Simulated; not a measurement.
# BN (F-43m): Fe_B, q = 0, part 2 of 2

How does the lattice of BN (F-43m) respond to Fe_B at charge 0, and which states lie at the filling edge? The model is a cell of 64 host atoms with 1 B taken out and 1 Fe put in.

Plane-wave PAW DFT, PBE; relaxation and single points of a defect supercell.

So far: The starting structure; Relaxation, PBE.

## Step 2: Relaxation, PBE (continued)

Level of this step: plane-wave PAW DFT, PBE; relaxation of all atoms of a defect supercell.

Step by step:

| step | energy less that of the first step (eV) | largest force component (eV/Å) |
| --- | --- | --- |
| 1 | 0.0000 | 9.2969 |
| 2 | -5.9296 | 4.2639 |
| 3 | -7.7275 | 0.0702 |
| 4 | -7.7301 | 0.0043 |
| 5 | -7.7301 | 0.0042 |

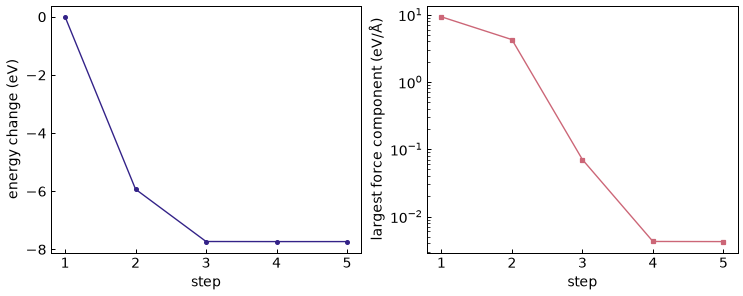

Energy and largest force along the relaxation.

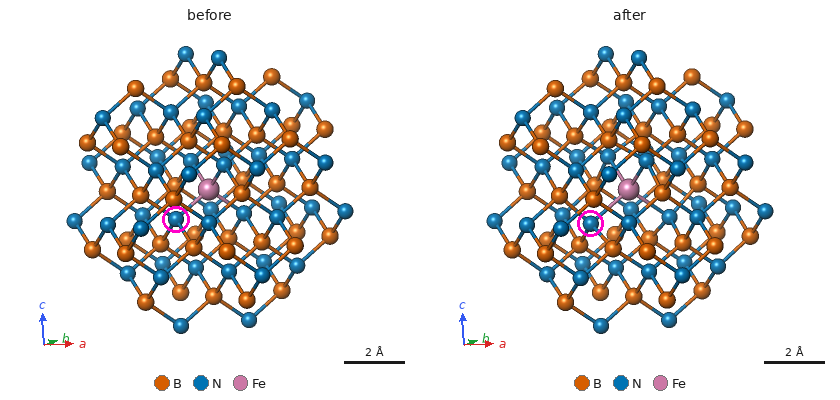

Before and after: the atoms that start within 5 Å of the centre. N8, which moves most, is ringed if it is among them.

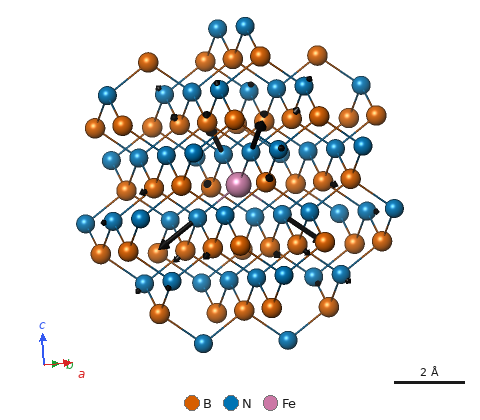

Displacements in the relaxation from the typed sites near the centre, exaggerated, the mean shift taken out; the longest in the cell stands for 0.24 Å.

The atoms that moved most (Å, from the sites as typed, ahead of the random displacement, the mean shift of all atoms taken out):

```csv
atom,dx,dy,dz,length
N8,-0.141,-0.141,0.141,0.244
N31,-0.141,0.141,-0.141,0.244
N46,0.141,0.141,0.141,0.244
N53,0.141,-0.141,-0.141,0.244
B34,-0.015,-0.031,0.031,0.046
B58,-0.015,0.031,-0.031,0.046
B19,-0.031,-0.031,0.015,0.046
B60,0.031,-0.015,-0.031,0.046
```

The largest force component ends at 0.0042 eV/Å, within the tolerance of 0.01 eV/Å. The energy fell by 7.73 eV, counted from the randomly displaced start.

Neighbours of Fe57 at the end:

```csv
atom,distance (Å)
N8,1.814
N31,1.814
N46,1.814
N53,1.814
B12,2.607
B27,2.607
B42,2.607
B28,2.607
B19,2.607
B34,2.607
B44,2.607
B59,2.607
B58,2.607
B50,2.607
B51,2.607
B60,2.607
```

## Step 3: Levels and charges at this geometry

Defect states can disperse in a cell of this size, so the energy is taken again at a 2×2×2 shifted mesh, on the relaxed structure. This run also reports how far each state near the gap is spread, and the spin density at the nuclei.

The sampling is now a 2×2×2 shifted mesh.

The input, q0_M5.point/input.yaml:

```yaml
crystal:
  checkpoint: "../q0_M5.relax_smeared.run"
  host: checkpoint
basis:
  ecutwfc: 420
  xc_grid: 2
hamiltonian:
  xc: pbe
kpoints:
  mp_grid: { grid: [2, 2, 2], shift: [0.5, 0.5, 0.5] }
magnetization:
  spin_polarized: true
  initial_magnetization: 5
  spin_locking: { lock_magnetization: hard }
scf:
  occupations: { method: fermi_dirac, width: 0.01 }
  max_iter: 80
output:
  forces: true
  eigenvalues: true
  charged_corrections:
    epsilon: 4.61
    static_epsilon: 6.97
    defect_position: [0.5, 0.5, 0.5]
  eigenstates: { localisation: true }
  populations: true
  efg: {}
  band_densities: [{ bands: [v1, v1] }, { bands: [c1, c1] }]
  write_density: true
  write_potential: true
  volumetric_format: npy
checkpoint:
  read: "../q0_M5.relax_smeared.run"
  write: "../q0_M5.point.run"
  compress: false
  write_wavefunctions: false
  write_every: 100000
```

On the command line:

```bash
$ dft run input.yaml --threads 4 --pin off --max-ram 9420MiB --backend cpu --events-out ev --progress --plain --runs-dir out
```

Numbers of over 12 decimals in the logs are rounded to 6 here.

What it wrote:

```text
[...]
Warning: the atoms were moved onto the symmetric positions of the space group found under crystal.symmetry.tolerance 1.0e-5 (fractional; [...]
Warning: at least one further symmetry operation maps every atom of the structure, as the run holds it, onto an atom to within 2.92e-5 (fractional), and is not used: no operation is sought that the atoms, as the run holds them, miss by more than 2.00e-5, [...]
Warning: checkpoint.read: the run can stay near the saved state's solution: 51 site(s) moved relative to the saved geometry (max |Δs| = 3.847e-6 fractional); [...]
crystal.checkpoint: the structure is that of <dir>, a `relax` run, at its step 5: its result, under pbe at a charge of 0 e; 64 atoms read, 1 with a starting moment; crystal.structure_sha256 for this input is
[...]
Crystal: 64 atoms, lattice volume = 380.976 Å³
Basis set: ecut = 420 eV, 7441 PW (Γ), exchange–correlation on 100×100×100 points (8 copies of the dense FFT grid, shifted against one another)
Bands: 201, of which v1, the nominal top of the filled ones, is band 135 counted from 1 (134 counted from 0)
Symmetry: 6 space group operations
[...]
k-points: 2 of 8 (time reversal used)
[...]
Starting moments: Σ|m| = 5 μB on 1 of 64 sites; this step starts from the density that it was given
[...]
SCF iter   8: F=-21669.887882 eV  HF=-21669.887882 eV  |F-HF|=1.95e-8  |Δ(HF+E_count)|=   1.62e-8  Δρ=1.85e-6 (↑1.22e-6 ↓1.85e-6)  dr2=2.95e-8  dr2_m=1.34e-9  M=5.000 μB ∫|m|=5.024 μB  ethr=3.72e-11  ⟨swp⟩=9.0  Hψ=4343  notcnv=0
SCF 1 converged in 8 iterations: F = -21669.887882 eV  dr2 = 2.95e-8
[...]
SCF converged after 8 iterations
Stability checked in part: among states of this total moment the steps that led to this state did not find it unstable. No probe was made; neither looks for a lower state of another moment (fixed_total_moment; see scf.lower_state_search)
Magnetization: 5.0000 μB (137.0000 up, 132.0000 down)
Absolute magnetization: 5.0250 μB (∫|ρ↑−ρ↓|, with the PAW one-centre terms)
[...]
Per-site moments (μB) at R_I (Å): [(-2.4997549376973846e-5, 0.647202), (-0.000318174, 0.643950), (-0.000318174, 0.643950), [... 61 left out ...]
Free energy (F): -21669.887882 eV
[...]
Internal energy: -21669.887882 eV  (E = F + TS)
E sigma→0 (E₀):  -21669.887882 eV
Fermi energy:    12.827529 (↑ 14.855140, ↓ 12.069104) eV
[...]
--- Forces (eV/Å), atoms counted from 1 ---
  atom   1  B      0.00011714    -0.00011714    -0.00011714
  atom   2  B      0.02149068     0.00364240    -0.00398493
  [... 5 atoms left out ...]
  atom   8  N      0.10503797     0.10594180    -0.10503797
  [... 3 atoms left out ...]
  atom  12  B     -0.04706444    -0.05706133     0.04706444
  [... 6 atoms left out ...]
  atom  19  B     -0.04674606    -0.04666109     0.05728694
  [... 11 atoms left out ...]
  atom  31  N      0.10503797    -0.10503797     0.10594180
  [... 2 atoms left out ...]
  atom  34  B     -0.05728694    -0.04666109     0.04674606
  [... 11 atoms left out ...]
  atom  46  N     -0.10594180    -0.10503797    -0.10503797
  [... 3 atoms left out ...]
  atom  50  B      0.05679300    -0.04640224    -0.04640224
  atom  51  B      0.04640224    -0.04640224    -0.05679300
  [... 1 atom left out ...]
  atom  53  N     -0.10429379     0.10429379     0.10429379
  [... 3 atoms left out ...]
  atom  57  Fe     0.00052308    -0.00052308    -0.00052308
  [... 7 atoms left out ...]
  max |Σ_I F_I| component: 5.90e-7 eV/Å
--- PAW observables at the nuclei: V_zz in 10²¹ V/m², potentials from the cell's mean, atoms counted from 1 ---
  [... 14 lines on atoms farther from the defect left out ...]
  atom   8  N  V_zz =    -3.240987   η = 0.0001   by run symmetry: allowed
            electrostatic potential = -518.686440 V   contact ρ = 1411.621290 e/Å³   contact ρ_s (e/Å³): all electrons +0.137439, valence +0.329883
  [... 6 lines on atoms farther from the defect left out ...]
  atom  12  B  V_zz =    +0.181572   η = 0.9384   by run symmetry: allowed
[...]
atom  19  B  V_zz =    +0.181532   η = 0.9386   by run symmetry: allowed
[...]
atom  31  N  V_zz =    -3.240987   η = 0.0001   by run symmetry: allowed
[...]
atom  34  B  V_zz =    +0.181532   η = 0.9386   by run symmetry: allowed
[...]
atom  46  N  V_zz =    -3.240987   η = 0.0001   by run symmetry: allowed
[...]
atom  50  B  V_zz =    +0.181613   η = 0.9373   by run symmetry: allowed
[...]
atom  51  B  V_zz =    +0.181613   η = 0.9373   by run symmetry: allowed
[...]
atom  53  N  V_zz =    -3.240560   η = 0.0000   by run symmetry: allowed
[...]
atom  57  Fe V_zz =    +0.005236   η = 0.0000   by run symmetry: allowed
[...]
--- Band table (eV) ---
[...]
[... further k-points left out ...]
--- Löwdin populations: 64 sites ---
  site symbol       q [e]    m [muB]
     0      B      2.6864     0.0001
     1      B      2.6879    -0.0007
  [... 5 atoms left out ...]
     7      N      5.4031     0.2544
  [... 3 atoms left out ...]
    11      B      2.7168     0.0082
  [... 6 atoms left out ...]
    18      B      2.7168     0.0082
  [... 11 atoms left out ...]
    30      N      5.4031     0.2544
  [... 2 atoms left out ...]
    33      B      2.7168     0.0082
  [... 11 atoms left out ...]
    45      N      5.4031     0.2544
  [... 3 atoms left out ...]
    49      B      2.7167     0.0082
    50      B      2.7167     0.0082
  [... 1 atom left out ...]
    52      N      5.4031     0.2544
  [... 3 atoms left out ...]
    56     Fe     14.7236     3.4723
  [... 7 atoms left out ...]
  spilling = 0.003836 (of n_electrons = 269.000000)
--- Band densities, each state counted as filled ---
  window                                       electrons  max residual (eV)  cut levels
  bands: [v1, v1]                    1.000000 + 1.000000             4.6e-5           0
  bands: [c1, c1]                    1.000000 + 1.000000             4.9e-5           4
```

Elapsed: 52 s, on 4 threads of Arm Neoverse N1, shared host; peak memory 1.7 GiB.

In the SCF lines HF is the Harris–Foulkes energy and dr2 the Hartree energy of the density residual, in eV; the loop may stop once dr2 is under the threshold and the program's other checks hold. Hψ counts applications of the Hamiltonian.

Under PBE at a 2×2×2 shifted mesh the largest force component on this structure is 0.11 eV/Å, so it isn't at rest in these settings.

States next to the filling edge at the first k-point, on the run's own zero (eigenstates.tsv). The participation number counts the atoms that a state is spread over, of 64; bands count from 0.

| spin | band | energy (eV) | occupation | participation | largest share on | share |
| --- | --- | --- | --- | --- | --- | --- |
| down | 126 | 10.275 | 1.00 | 43.8 | N32 | 0.04 |
| down | 127 | 10.308 | 1.00 | 31.1 | Fe57 | 0.10 |
| down | 128 | 10.308 | 1.00 | 31.1 | Fe57 | 0.10 |
| down | 129 | 10.337 | 1.00 | 19.6 | N8 | 0.15 |
| down | 130 | 11.025 | 1.00 | 47.1 | Fe57 | 0.03 |
| down | 131 | 11.025 | 1.00 | 47.1 | Fe57 | 0.03 |
| down | 132 | 13.113 | 0.00 | 1.5 | Fe57 | 0.81 |
| down | 133 | 13.113 | 0.00 | 1.5 | Fe57 | 0.81 |
| down | 134 | 14.189 | 0.00 | 2.8 | Fe57 | 0.58 |
| down | 135 | 14.375 | 0.00 | 3.1 | Fe57 | 0.55 |
| down | 136 | 14.375 | 0.00 | 3.1 | Fe57 | 0.55 |
| up | 131 | 10.251 | 1.00 | 43.7 | N32 | 0.04 |
| up | 132 | 10.918 | 1.00 | 43.9 | N6 | 0.04 |
| up | 133 | 10.918 | 1.00 | 43.9 | N61 | 0.04 |
| up | 134 | 12.183 | 1.00 | 4.5 | Fe57 | 0.40 |
| up | 135 | 12.542 | 1.00 | 5.9 | Fe57 | 0.33 |
| up | 136 | 12.542 | 1.00 | 5.9 | Fe57 | 0.33 |
| up | 137 | 17.170 | 0.00 | 59.4 | B2 | 0.02 |
| up | 138 | 17.170 | 0.00 | 59.4 | B4 | 0.03 |
| up | 139 | 17.179 | 0.00 | 60.0 | B1 | 0.03 |
| up | 140 | 18.373 | 0.00 | 56.4 | Fe57 | 0.03 |
| up | 141 | 18.383 | 0.00 | 56.1 | B50 | 0.03 |

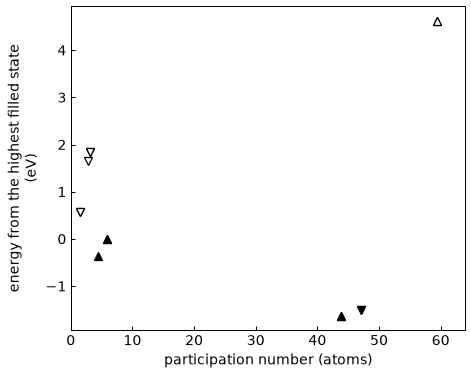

States next to the filling edge at the first k-point: energy against spread. Filled marks are occupied, open marks empty; triangles up and down are the spins.

Under PBE at the first k-point of a 2×2×2 shifted mesh, the highest filled state is spin up, spread over 6 of 64 atoms, and the lowest empty one, 0.57 eV above it, is spin down, spread over 2 of 64 atoms.

Löwdin populations of the atoms near the centre, and their excess over far atoms of the same element, which can also hold differences between inequivalent host sites (the log counts sites from 0):

```csv
atom,distance from the centre (Å),electrons,excess
Fe57,0.01,14.724,-
N8,1.81,5.403,0.125
N53,1.81,5.403,0.125
N31,1.82,5.403,0.125
N46,1.82,5.403,0.125
B19,2.60,2.717,0.026
B34,2.60,2.717,0.026
B50,2.60,2.717,0.026
```

The largest moments in the atoms' spheres: Fe57 3.11, N53 0.12, N8 0.12, N46 0.12, N31 0.12, N5 0.01 μB.

Isotropic hyperfine couplings from the contact spin densities (Fermi contact term with core polarisation, no dipolar part), the largest:

```
atom  isotope  distance from the centre (Å)  contact spin density (e/Å³)  A (MHz)
Fe57     57Fe                          0.01                        -2.74    -11.7
 B12      11B                          2.60                       0.0507      2.2
 B27      11B                          2.61                       0.0507      2.2
 B42      11B                          2.61                       0.0507      2.2
 B50      11B                          2.60                       0.0507      2.2
 B51      11B                          2.60                       0.0507      2.2
 B60      11B                          2.61                       0.0507      2.2
 B19      11B                          2.60                       0.0507      2.2
 B28      11B                          2.60                       0.0507      2.2
 B34      11B                          2.60                       0.0507      2.2
```

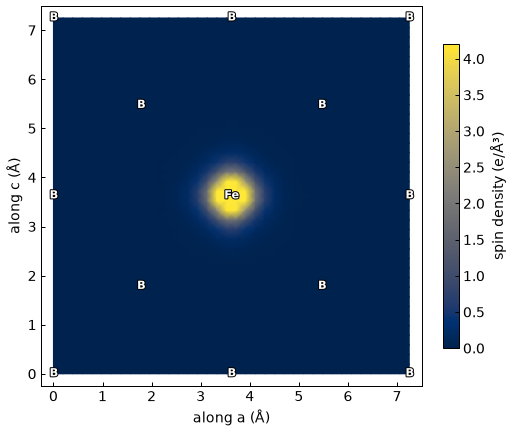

Spin density in the ac plane at fractional y = 0.500, through the centre, with atoms of B and Fe within 0.45 Å of it.

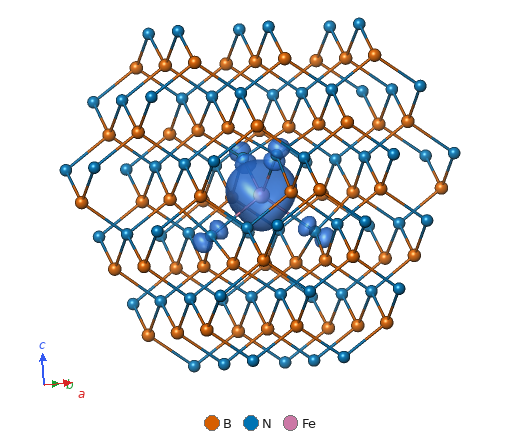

Surface of spin density = 0.15 e/Å³, which holds about 70 % of the integral of its size. Atoms within 5.5 Å of the centre are drawn.

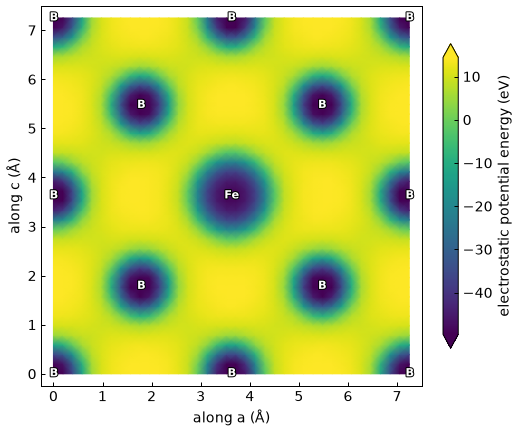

Electrostatic potential energy in the ac plane at fractional y = 0.500, through the centre, with atoms of B and Fe within 0.45 Å of it. With pseudopotentials it is smooth inside the atoms' cores, unlike the true potential.

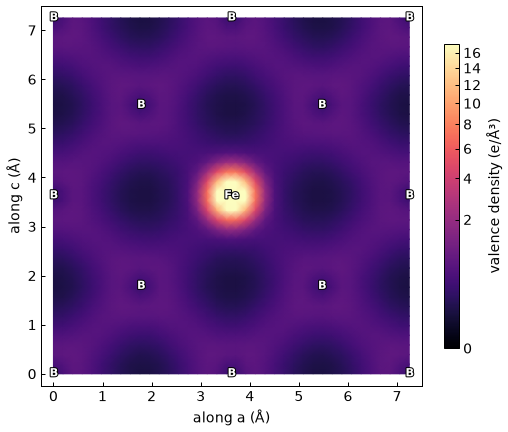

Valence density in the ac plane at fractional y = 0.500, through the centre, with atoms of B and Fe within 0.45 Å of it. It is the smooth field of the valence electrons, not physical close to the nuclei. The colour scale is stretched toward low values.

## Step 4: Summary of results

```
charge                                                                 : 0
total moment                                                           : 5.00 μB, locked in the input
energy gained in the first finished relaxation of this state as set up : 7.73 eV, from the randomly displaced start
largest displacement from the ideal sites                              : 0.24 Å
neighbours of Fe57                                                     : N 1.81, N 1.81, N 1.81, N 1.81, B 2.61, B 2.61, B 2.61, B 2.61, B 2.61, B 2.61, B 2.61, B 2.61, B 2.61, B 2.61 Å
move of Fe57 off its site                                              : 0.00 Å
highest filled state at the first k-point                              : spin up, spread over 6 of 64 atoms
lowest empty state at the first k-point                                : 0.57 eV above it, spin down, spread over 2 of 64 atoms
largest moment in an atom's sphere                                     : 3.11 μB on Fe57
largest contact hyperfine coupling                                     : -11.7 MHz (57Fe, Fe57)
```

At charge 0 the cell relaxes by 7.73 eV from its start (a figure that depends in part on that start) in its first finished relaxation; after the last one (PBE) atoms stand up to 0.24 Å from the ideal sites; at the first k-point the highest filled state is spread over 6 of 64 atoms and the lowest empty one lies 0.57 eV above it. place-levels (PBE) holds charge 0 at 5 μB (lowest) and 3 μB (0.11 eV over the lowest). The energy fell by 7.730 eV from the randomly displaced start; against the sites as typed, N8 ends farthest off, by 0.24 Å, once the mean shift is taken out. Keep in mind: the images are only 7.2 Å apart; PBE makes the gap too small and tends to spread out bound carriers; force components of up to 0.11 eV/Å remain in a run at the final settings.

[Logs are printed without paths, hosts, clocks, repeated set-up lines and the standing remarks that a program may print on its own settings, such as how far it seeks lower states.]

[Hosts, paths, dates, database ids (printed as entryN), source tags and the programs' standing remarks are cut or masked in the printed files.]

[A defect's name tells the site on which it was built; relaxed atoms can leave that site.]

[For some hosts the program warned that the k-mesh of the response run may be too coarse for force constants and the static dielectric constant; such warnings are not shown here.]
